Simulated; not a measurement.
# Phonon branches of NaF

Villiaumite (NaF, space group Fm3̄m, No. 225); a = 4.524 Å. The phonons were computed with LDA from force constants that density-functional perturbation theory gave on 4 × 4 × 4 wavevectors. The density of states is smoothed a little.

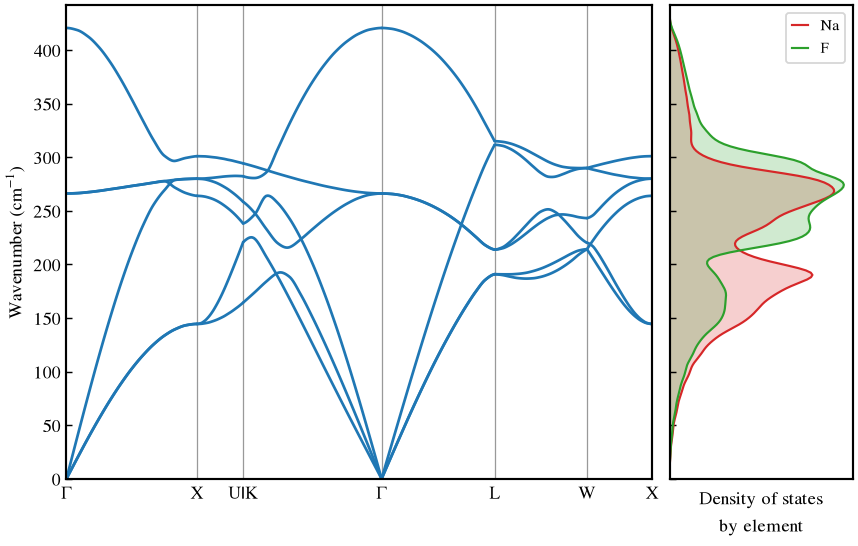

**What is the highest frequency on the path, in cm⁻¹ and in meV?** 421 cm⁻¹, which is 52.1 meV.

**What do the slopes of the acoustic branches at Γ tell?** The slopes of the acoustic branches next to Γ give speeds of sound towards X of 3.2 km/s for the two transverse waves and 6.4 km/s for the longitudinal one.

**Which of the acoustic branches coincide along a line from Γ?** Along Γ–X, for example, the two lowest branches coincide: they are the transverse acoustic pair, which reaches 144 cm⁻¹ at X.

**How many atoms does the primitive cell hold, judging by the number of branches?** Two: there are 6 branches, three for each atom.

The LO–TO splitting is included. It puts the highest mode at Γ, approached from X, at 421 cm⁻¹; without it all modes there would lie at 266 cm⁻¹ or below.

Run time: 32 s on 2 threads of AMD EPYC 9R14 (Zen 4), shared host (DFPT phonons, LDA, NaF, 2 atoms, k-mesh 8×8×8, cutoff 420 eV, q-mesh 4×4×4).
